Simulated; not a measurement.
# Single-point calculation, with input and output: CHCl2Si (charge −1)

- system: CHCl2Si, charge −1
- method: RHF-CCSD(T), frozen core/def2-TZVPPD

The geometry comes from this level: PBE0-D4/def2-TZVPD.

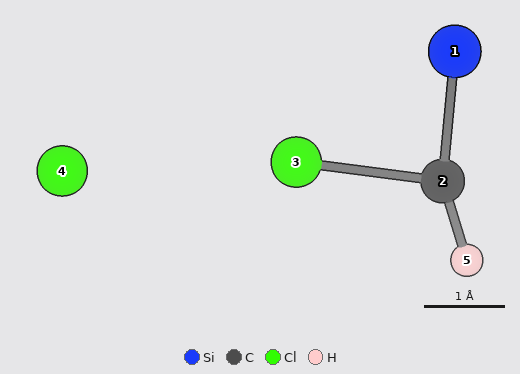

*The structure as given in the input (ball-and-stick view, seen at a tilt; atoms are numbered from 1 in the order of the input).*

Bond lengths as drawn: C–Cl 1.85 Å, C–H 1.08 Å and C–Si 1.70 Å.

**Input**
```yaml
crystal:
  periodic: [false, false, false]
  atoms:
    - {symbol: Si, position_ang: [0.322764, 1.719985, 0.957608]}
    - {symbol: C, position_ang: [-0.175691, 0.472331, -0.078183]}
    - {symbol: Cl, position_ang: [0.780730, -0.679885, 1.006857]}
    - {symbol: Cl, position_ang: [2.137232, -2.866436, 2.405350]}
    - {symbol: H, position_ang: [-0.668687, -0.004975, -0.910065]}
basis:
  gaussian: {orbitals: "def2-TZVPPD.json"}
total_charge: -1
correlation: {method: ccsd_t}
```

Machine: 2 threads of Arm Neoverse V1, 23 GiB of memory available, shared host.

Run as:
```bash
dft run in.yaml --threads 2 --pin off --events-out ev --progress --plain --max-ram 4352MiB
```

**The program's output**
```
Functional definition: HF
  name "HF"
  cite "Fock, Z. Phys. 61, 126 (1930) doi:10.1007/BF01340294"
  parent pbe
  exchange = exact_x
  correlation = 0
1193 factors; integrals over basis functions are off by at most 7.8e-4 eV
mean field evaluation 1: about -33913.3626 eV, gradient 2.4e1 eV
mean field evaluation 2: about -33913.5786 eV, gradient 2.4e1 eV
mean field evaluation 4: about -33915.5243 eV, gradient 2.3e0 eV
mean field evaluation 8: about -33915.5670 eV, gradient 2.5e-1 eV
mean field evaluation 16: about -33913.3620 eV, gradient 2.4e1 eV
mean field -33915.56764358 eV, -1246.3741221042 hartree, gradient 9.7e-6 eV, S^2 0.000000; 0 other end points of the search recorded, 0 dependent functions left out; unrestricted orbitals would lower it
16 core orbitals not correlated: weight in the atoms' cores, before any rotation towards them, 1.000 or more for the frozen orbitals, at most 0.000 for the correlated occupied ones
reference -33915.56764358 eV, -1246.3741221042 hartree; 12, 12 occupied and 176, 176 virtual orbitals, 1193 factors
second order -18.22669865 eV of doubles, -0.00000000 eV of singles
cycle   1  -18.73023569 eV  change   -5.0e-1 eV  update   1.2e-1
cycle   2  -19.21542304 eV  change   -4.9e-1 eV  update   4.0e-2
cycle   3  -19.36456600 eV  change   -1.5e-1 eV  update   2.5e-2
cycle   4  -19.36213143 eV  change    2.4e-3 eV  update   8.4e-3
cycle   5  -19.35449014 eV  change    7.6e-3 eV  update   5.5e-3
cycle   6  -19.35508225 eV  change   -5.9e-4 eV  update   2.5e-3
cycle   7  -19.35607621 eV  change   -9.9e-4 eV  update   1.1e-3
cycle   8  -19.35590745 eV  change    1.7e-4 eV  update   5.3e-4
cycle   9  -19.35586907 eV  change    3.8e-5 eV  update   2.1e-4
cycle  10  -19.35603271 eV  change   -1.6e-4 eV  update   9.8e-5
cycle  11  -19.35592467 eV  change    1.1e-4 eV  update   4.7e-5
cycle  12  -19.35590602 eV  change    1.9e-5 eV  update   1.9e-5
cycle  13  -19.35589320 eV  change    1.3e-5 eV  update   9.8e-6
```

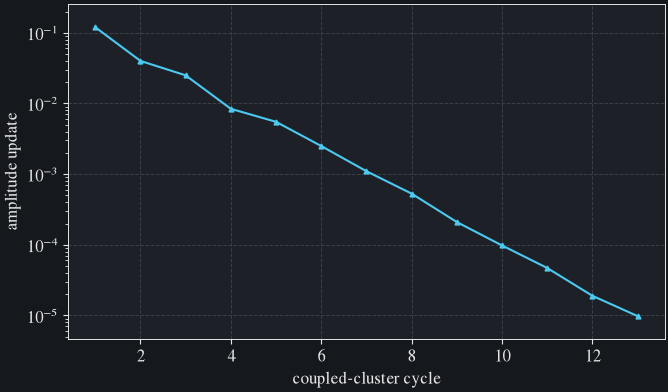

*Convergence of the coupled-cluster equations: amplitude update against the coupled-cluster cycle.*

The residual falls at every step.

```
perturbative correction -1.04675419 eV, -0.0384675068 hartree
Total energy: -33935.97029097 eV, -1247.1239055662 hartree
```

**Summary**

```json
{"quantity": "outcome", "value": "converged"}
{"quantity": "total energy", "value": "−33935.9703 eV"}
{"quantity": "mean-field energy", "value": "−33915.5676 eV"}
{"quantity": "CCSD correlation", "value": "−19.3559 eV"}
{"quantity": "(T) correction", "value": "−1.0468 eV"}
{"quantity": "T1 diagnostic", "value": "0.016"}
{"quantity": "SCF solution under orbital rotations", "value": "stable within restricted orbitals"}
{"quantity": "wall time", "value": "76 s (CPU time 2.5 min)"}
{"quantity": "peak memory", "value": "2.3 GiB"}
```
